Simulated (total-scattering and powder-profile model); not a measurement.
# Pair distribution function of Sr₂RuO₄

Sr₂RuO₄ in the tetragonal space group I4/mmm, a = 3.871 Å and c = 12.702 Å. Total scattering of neutrons by this structure would give the G(r) below, computed and cut at Q = 25 Å⁻¹.

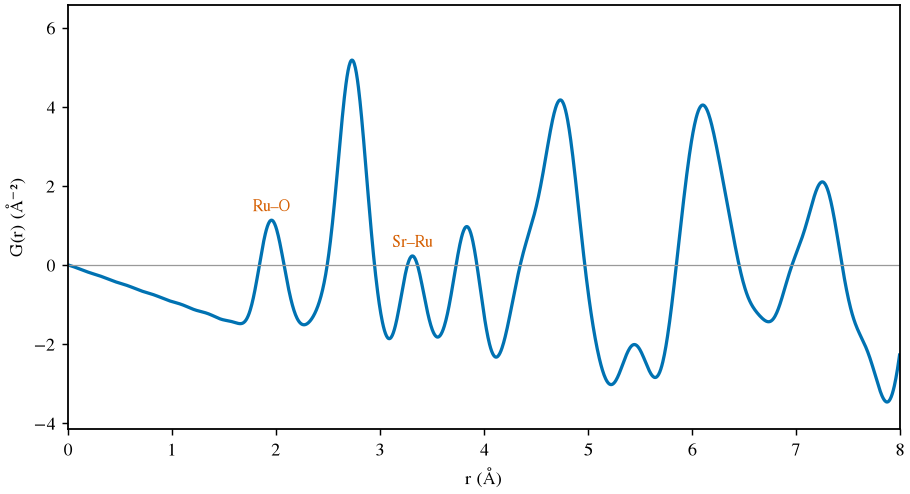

Ru–O pairs make the first peak, at 1.96 Å. In the structure Ru has four O neighbours at 1.94 Å. Ru–O pairs at 2.07 Å lie under the same peak or beside it. Next come Sr–O pairs at 2.42 Å. Below the first distance there are no pairs, so G(r) falls along −4πρ₀r, here with ρ₀ = 0.074 atoms/Å³; the ripples on that line and between the peaks come from the cut at Q = 25 Å⁻¹.

| pair | distance (Å) | neighbours per first atom |
| --- | --- | --- |
| Ru–O | 1.94 | 4 |
| Ru–O | 2.07 | 2 |
| Sr–O | 2.42 | 1 |
| Sr–O | 2.68 to 2.75 | 8 |
| O–O | 2.74 to 2.83 | 6 |
| Sr–Ru | 3.31 | 4 |
| O–O | 3.52 | 2 |
